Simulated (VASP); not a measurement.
**PbAu2: structure and properties in VASP**

Aim: relax PbAu2 with PBEsol, compute its properties on that cell and hold them against experiment. The steps: full relaxation (PBEsol), density, ELF and potential (PBEsol), band structure (PBEsol), density of states (PBEsol), volume scan with PBEsol, fit for PBEsol and zone-centre phonons (PBEsol). Left out of this account: 1 further run (relaxation: a spoilt try). The start is a cell from a database of measured crystal structures.

Calculated with VASP 6.6.1; PBEsol; plane waves and PAW (Pb_d, Au).

**Measured values to reproduce.**

For Au2Pb, cubic Laves phase (literature value for cubic Au2Pb, 300 K), “Superconducting density of states and bandstructure at the surface of the candidate topological superconductor Au2Pb” (2022, arxiv:2205.07094) quotes earlier work: lattice constant a (a of the room temperature cubic phase) 7.9141 ± 0.0002 Å [literature value quoted from an earlier work; room-temperature cell, not the …].

The database entry behind the starting cell is an old determination (1934), so it need not match the best structure at ambient conditions.

**1. The starting structure**

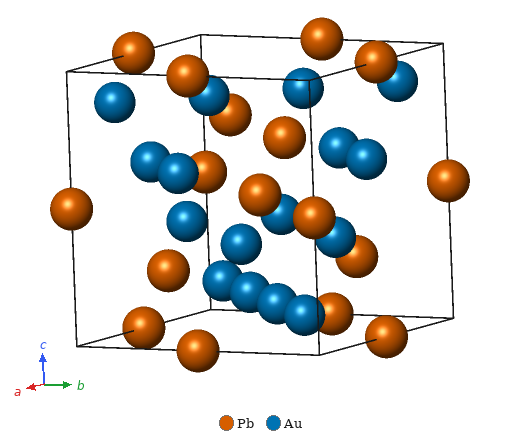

The cell as given, slightly off an axis (lead orange, gold blue). This picture shows the conventional cell, with its axes. Some periodic images of atoms are drawn too.

**2. Full relaxation (PBEsol)**

The start need not lie at this functional's minimum. ISIF = 3 frees volume, shape and positions, and EDIFFG sets the threshold on forces and stress at which the search stops. PBEsol restores the gradient expansion of exchange and is tuned for the cells of solids.

File INCAR:

```
SYSTEM = PbAu2
PREC = Accurate
ENCUT = 400
EDIFF = 1E-06
NELM = 100
ISMEAR = 1
SIGMA = 0.2
LREAL = .FALSE.
ALGO = Normal
GGA = PS
NBANDS = 44
LASPH = .TRUE.
LORBIT = 11
LWAVE = .FALSE.
LCHARG = .FALSE.
KPAR = 4
IBRION = 2
NSW = 60
ISIF = 3
EDIFFG = -0.01
```

File POSCAR:

```
PbAu2
1.0
    0.0000000000      3.9635000000      3.9635000000
    3.9635000000      0.0000000000      3.9635000000
    3.9635000000      3.9635000000      0.0000000000
Pb Au
2 4
Direct
    0.0000000000      0.0000000000      0.0000000000
    0.2500000000      0.2500000000      0.2500000000
    0.6250000000      0.6250000000      0.6250000000
    0.1250000000      0.6250000000      0.6250000000
    0.6250000000      0.6250000000      0.1250000000
    0.6250000000      0.1250000000      0.6250000000
```

File KPOINTS:

```
Automatic mesh
0
Gamma
4 4 4
0 0 0
```

The projector-augmented-wave data sets are Pb_d and Au (PBE family, release 64).

Started as:

```
> mpirun -np 4 vasp_std
```

Log:

```text
[banner, memory and clock lines left out]
running    4 mpi-ranks, on    1 nodes
 distrk:  each k-point on    1 cores,    4 groups
 distr:  one band on    1 cores,    1 groups

 POSCAR found type information on POSCAR PbAu
 POSCAR found :  2 types and       6 ions
|                                                                             |
|               ----> ADVICE to this user running VASP <----                  |
|                                                                             |
|     You enforced a specific xc type in the INCAR file but a different       |
|     [... a line on the potential file left out ...]
|     I HOPE YOU KNOW WHAT YOU ARE DOING!                                     |
|                                                                             |

 LDA part: xc-table for (Slater+PW92), standard interpolation
 POSCAR, INCAR and KPOINTS ok, starting setup
 FFT: planning ... GRIDC
 FFT: planning ... GRID_SOFT
 FFT: planning ... GRID
 WAVECAR not read
 entering main loop
       N       E                     dE             d eps       ncg     rms          rms(c)
DAV:   1     0.687471760161E+03    0.68747E+03   -0.29282E+04   704   0.154E+03
DAV:   2     0.443678610269E+02   -0.64310E+03   -0.61780E+03   752   0.437E+02
DAV:   3    -0.228589498396E+02   -0.67227E+02   -0.64393E+02   792   0.163E+02
DAV:   4    -0.255059816438E+02   -0.26470E+01   -0.26305E+01   824   0.307E+01
DAV:   5    -0.256169552727E+02   -0.11097E+00   -0.11094E+00   948   0.665E+00    0.155E+01
DAV:   6    -0.240447427692E+02    0.15722E+01   -0.59150E+00   792   0.133E+01    0.108E+01
DAV:   7    -0.239732790014E+02    0.71464E-01   -0.25584E-01   840   0.308E+00    0.562E+00
DAV:   8    -0.239473765627E+02    0.25902E-01   -0.73857E-02   944   0.163E+00    0.427E-01
DAV:   9    -0.239460153973E+02    0.13612E-02   -0.70142E-03   920   0.744E-01    0.114E-01
DAV:  10    -0.239459158405E+02    0.99557E-04   -0.96691E-04   944   0.223E-01    0.240E-02
DAV:  11    -0.239459213463E+02   -0.55058E-05   -0.28131E-05   864   0.409E-02    0.420E-03
DAV:  12    -0.239459215717E+02   -0.22534E-06   -0.14508E-06   468   0.773E-03
   1 F= -.23945922E+02 E0= -.23949980E+02  d E =-.239459E+02
 curvature:   0.00 expect dE= 0.000E+00 dE for cont linesearch  0.000E+00
 trial: gam= 0.00000 g(F)=  0.304E-48 g(S)=  0.123E-01 ort = 0.000E+00 (trialstep = 0.100E+01)
 search vector abs. value=  0.123E-01
 bond charge predicted
       N       E                     dE             d eps       ncg     rms          rms(c)
DAV:   1    -0.242067185828E+02   -0.26080E+00   -0.60929E+00   756   0.226E+01    0.305E+00
DAV:   2    -0.239631638956E+02    0.24355E+00   -0.68486E-01   764   0.660E+00    0.124E+00
DAV:   3    -0.239474626467E+02    0.15701E-01   -0.52058E-02   864   0.190E+00    0.782E-01
DAV:   4    -0.239456636643E+02    0.17990E-02   -0.13489E-02   980   0.990E-01    0.151E-01
DAV:   5    -0.239456677384E+02   -0.40741E-05   -0.20640E-03   916   0.357E-01    0.120E-01
DAV:   6    -0.239455697825E+02    0.97956E-04   -0.47224E-04   784   0.121E-01    0.940E-03
DAV:   7    -0.239455712073E+02   -0.14247E-05   -0.23359E-05   928   0.310E-02    0.426E-03
DAV:   8    -0.239455713612E+02   -0.15394E-06   -0.84792E-07   396   0.936E-03
   2 F= -.23945571E+02 E0= -.23948821E+02  d E =0.350210E-03
 trial-energy change:    0.000350  1 .order    0.000243   -0.012301    0.012787
 step:   0.4839(harm=  0.4903)  dis= 0.00000  next Energy=   -23.948886 (dE=-0.296E-02)
 bond charge predicted
       N       E                     dE             d eps       ncg     rms          rms(c)
DAV:   1    -0.240189378204E+02   -0.73367E-01   -0.16029E+00   756   0.113E+01    0.155E+00
DAV:   2    -0.239533575746E+02    0.65580E-01   -0.18876E-01   768   0.346E+00    0.599E-01
DAV:   3    -0.239492680670E+02    0.40895E-02   -0.13966E-02   848   0.992E-01    0.360E-01
DAV:   4    -0.239488841109E+02    0.38396E-03   -0.33826E-03   976   0.492E-01    0.764E-02
DAV:   5    -0.239489141651E+02   -0.30054E-04   -0.48873E-04   932   0.183E-01    0.583E-02
DAV:   6    -0.239488932459E+02    0.20919E-04   -0.12011E-04   848   0.684E-02    0.363E-03
DAV:   7    -0.239488933790E+02   -0.13318E-06   -0.52404E-06   704   0.135E-02
   3 F= -.23948893E+02 E0= -.23952594E+02  d E =-.297181E-02
 curvature:  -0.25 expect dE=-0.589E-08 dE for cont linesearch -0.589E-08
 trial: gam= 0.00000 g(F)=  0.217E-47 g(S)=  0.240E-07 ort =-0.172E-04 (trialstep = 0.897E+00)
 search vector abs. value=  0.241E-07
 reached required accuracy - stopping structural energy minimisation
```

Elapsed: 34 s, on 4 MPI ranks of Intel Xeon Platinum 8259CL at 2.50GHz (Skylake/Cascade Lake), shared host; peak memory 0.98 GiB.

The logs omit lines about the potential files and the build; timing stands in the text.

From OUTCAR (step 2):

```text
ion  position               nearest neighbor table
   1  0.000  0.000  0.000-   3 3.29   5 3.29   3 3.29   5 3.29   4 3.29   6 3.29   4 3.29   6 3.29
                             6 3.29   3 3.29   5 3.29   4 3.29   2 3.43   2 3.43   2 3.43   2 3.43
   2  0.250  0.250  0.250-   4 3.29   6 3.29   4 3.29   6 3.29   3 3.29   5 3.29   3 3.29   5 3.29
                             3 3.29   5 3.29   4 3.29   6 3.29   1 3.43   1 3.43   1 3.43   1 3.43
   3  0.625  0.625  0.625-   4 2.80   5 2.80   6 2.80   5 2.80   6 2.80   4 2.80   1 3.29   2 3.29
                             1 3.29   2 3.29   1 3.29   2 3.29
   4  0.125  0.625  0.625-   3 2.80   5 2.80   6 2.80   3 2.80   5 2.80   6 2.80   2 3.29   2 3.29
                             1 3.29   1 3.29   2 3.29   1 3.29
   5  0.625  0.625  0.125-   3 2.80   3 2.80   4 2.80   6 2.80   6 2.80   4 2.80   1 3.29   2 3.29
                             1 3.29   2 3.29   1 3.29   2 3.29
   6  0.625  0.125  0.625-   3 2.80   5 2.80   3 2.80   4 2.80   5 2.80   4 2.80   2 3.29   2 3.29
                             1 3.29   1 3.29   1 3.29   2 3.29

  LATTYP: Found a face centered cubic cell.
 ALAT       =     7.9270000000

 Subroutine GETGRP returns: Found 48 space group operations
 (whereof 24 operations were pure point group operations)

The static configuration has the point symmetry T_d .
 The point group associated with its full space group is O_h .

 Found      8 irreducible k-points:

   k-points           NKPTS =      8   k-points in BZ     NKDIM =      8   number of bands    NBANDS=     44

   dimension x,y,z NGX =    40 NGY =   40 NGZ =   40
   dimension x,y,z NGXF=    80 NGYF=   80 NGZF=   80

   ENCUT  =  400.0 eV  29.40 Ry    5.42 a.u.   9.14  9.14  9.14*2*pi/ulx,y,z

   NELECT =      72.0000    total number of electrons

 k-points in reciprocal lattice and weights: Automatic mesh
   0.00000000  0.00000000  0.00000000       0.016
   0.25000000  0.00000000  0.00000000       0.125
   0.50000000  0.00000000  0.00000000       0.062
   0.25000000  0.25000000  0.00000000       0.094
   0.50000000  0.25000000  0.00000000       0.375
  -0.25000000  0.25000000  0.00000000       0.188
   0.50000000  0.50000000  0.00000000       0.047
  -0.25000000  0.50000000  0.25000000       0.094

 average (electrostatic) potential at core
       1 -88.5713       2 -88.5713       3 -64.8859       4 -64.8859       5 -64.8859
       6 -64.8859

 E-fermi :   8.2927

 k-point     1 :       0.0000    0.0000    0.0000
  band No.  band energies     occupation
    ...
     32       6.9318      2.00000
     33       6.9318      2.00000
     34       7.4168      2.00000
     35       7.4168      2.00000
     36       7.4168      2.00000
     37       8.7629     -0.00439
     38       9.7585     -0.00000
     39       9.7585     -0.00000
     40       9.7585     -0.00000
     41      11.2399     -0.00000
    ...

 k-point     2 :       0.2500    0.0000    0.0000
  band No.  band energies     occupation
    ...
     32       5.9833      2.00000
     33       6.9316      2.00000
     34       7.0022      2.00000
     35       7.7326      2.00055
     36       7.7326      2.00055
     37       8.7319     -0.00808
     38       9.5241     -0.00000
     39       9.5241     -0.00000
     40      11.3518     -0.00000
     41      11.3518     -0.00000
    ...

 k-point     3 :       0.5000    0.0000    0.0000
  band No.  band energies     occupation
    ...
     32       5.4488      2.00000
     33       6.3318      2.00000
     34       6.9315      2.00000
     35       7.3999      2.00000
     36       7.3999      2.00000
     37       9.7306     -0.00000
     38       9.7306     -0.00000
     39      10.0978     -0.00000
     40      12.1851     -0.00000
     41      12.9669      0.00000
    ...

  Total       -0.0009985     -0.0009985     -0.0009985     -0.0000000      0.0000000     -0.0000000
  in kB       -0.0127398     -0.0127398     -0.0127398     -0.0000000      0.0000000     -0.0000000
  external PRESSURE =      -0.0127398 kB  Pullay stress =       0.0000000 kB

  energy-cutoff  :      400.00
  volume of cell :      125.57
      direct lattice vectors                 reciprocal lattice vectors
     0.000000000  3.974512690  3.974512690    -0.125801586  0.125801586  0.125801586
     3.974512690  0.000000000  3.974512690     0.125801586 -0.125801586  0.125801586
     3.974512690  3.974512690  0.000000000     0.125801586  0.125801586 -0.125801586

 POSITION                                       TOTAL-FORCE (eV/Angst)
 -----------------------------------------------------------------------------------
      0.00000      0.00000      0.00000         0.000000     -0.000000     -0.000000
      1.98726      1.98726      1.98726        -0.000000      0.000000      0.000000
      4.96814      4.96814      4.96814         0.000000     -0.000000      0.000000
      4.96814      2.98088      2.98088         0.000000     -0.000000      0.000000
      2.98088      2.98088      4.96814         0.000000     -0.000000      0.000000
      2.98088      4.96814      2.98088         0.000000     -0.000000      0.000000
 -----------------------------------------------------------------------------------
    total drift:                                0.000000      0.000000      0.000000

  FREE ENERGIE OF THE ION-ELECTRON SYSTEM (eV)
  ---------------------------------------------------
  free  energy   TOTEN  =       -23.9488933790 eV

  energy  without entropy=      -23.9599956078  energy(sigma->0) =      -23.95259412

 reached required accuracy - stopping structural energy minimisation

 total charge
# of ion       s       p       d       tot
------------------------------------------
    1        1.410   0.662   9.825  11.896
    2        1.410   0.662   9.825  11.896
    3        0.589   0.338   8.735   9.662
    4        0.589   0.338   8.735   9.662
    5        0.589   0.338   8.735   9.662
    6        0.589   0.338   8.735   9.662
--------------------------------------------------
tot          5.178   2.673  54.588  62.440

[... 3 further parts left out ...]
```

CONTCAR:

```
PbAu2
   1.00000000000000
     0.0000000000000000    3.9745126901687176    3.9745126901687176
     3.9745126901687176    0.0000000000000000    3.9745126901687176
     3.9745126901687176    3.9745126901687176    0.0000000000000000
  Pb              Au
     2     4
Direct
     0.0000000000000000    0.0000000000000000    0.0000000000000000
     0.2500000000000000    0.2500000000000000    0.2500000000000000
     0.6250000000000000    0.6250000000000000    0.6250000000000000
     0.1250000000000000    0.6250000000000000    0.6250000000000000
     0.6250000000000000    0.6250000000000000    0.1250000000000000
     0.6250000000000000    0.1250000000000000    0.6250000000000000
```

This mesh shows a gap, but another run on the same cell finds none, so it misses the points where the bands meet. The PAW data sets were made with PBE, which is usual practice but a small mismatch for other functionals. The run keeps the 48 symmetry operations of its start, so it cannot find a distortion of lower symmetry.

The steps of the relaxation:

```tsv
step	energy less that of the first step (eV)	largest force (eV/Å)	pressure (GPa)	volume (Å³)
1	0.0000	0.0000	0.92	124.53
2	0.0004	0.0000	-0.94	126.69
3	-0.0030	0.0000	0.00	125.57
```

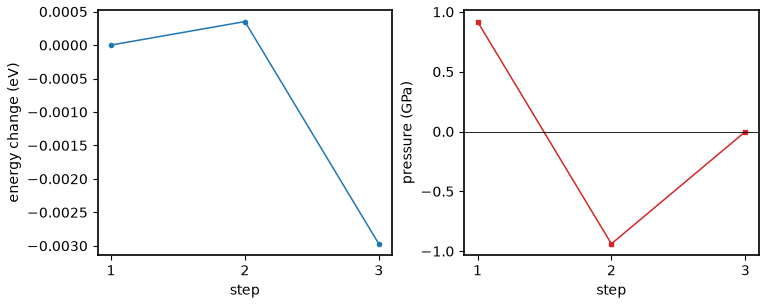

Energy and pressure along the relaxation.

```tsv
conventional cell, symmetrised	before	after	change
a (Å)	7.927	7.949	+0.3 %
b (Å)	7.927	7.949	+0.3 %
c (Å)	7.927	7.949	+0.3 %
volume (Å³/atom)	20.75	20.93	+0.8 %
```

Final coordinates:

```cif
data_structure
_symmetry_space_group_name_H-M 'P 1'
_symmetry_Int_Tables_number 1
_cell_length_a 5.6208
_cell_length_b 5.6208
_cell_length_c 5.6208
_cell_angle_alpha 60.000
_cell_angle_beta 60.000
_cell_angle_gamma 60.000
_cell_volume 125.57
loop_
_atom_site_label
_atom_site_type_symbol
_atom_site_fract_x
_atom_site_fract_y
_atom_site_fract_z
_atom_site_occupancy
Pb1 Pb 0.00000 0.00000 0.00000 1
Pb2 Pb 0.25000 0.25000 0.25000 1
Au3 Au 0.62500 0.62500 0.62500 1
Au4 Au 0.12500 0.62500 0.62500 1
Au5 Au 0.62500 0.62500 0.12500 1
Au6 Au 0.62500 0.12500 0.62500 1
```

This step gave:

| Quantity | Value |
| --- | --- |
| electrons | 72 |
| bands | 44 |
| irreducible k-points | 8 |
| symmetry operations | 48 |
| free energy (TOTEN) | -23.95 eV |
| energy at zero smearing | -23.95 eV |
| Fermi energy | 8.293 eV |
| pressure | -0.001274 GPa |
| SCF cycles over all ionic steps | 27 |

It ends with forces that vanish by symmetry and a pressure of 0.00 GPa. The volume lies +0.8 % from that of the database's start.

(Part 1 of 5 ends here.)

[Lines on the potential files, build, host, timing and source positions are cut from VASP's logs without a mark.]

[Logs are printed without paths, hosts, clocks, repeated set-up lines and the standing remarks that a program may print on its own settings, such as how far it seeks lower states.]

[Hosts, paths, dates, database ids (printed as entryN), source tags and the programs' standing remarks are cut or masked in the printed files.]

[A measured line is paired with the nearest computed mode of its activity, which favours agreement.]

[In band tables of VASP the shares of atoms and orbitals are scaled to a sum of 1 inside the atoms' spheres.]
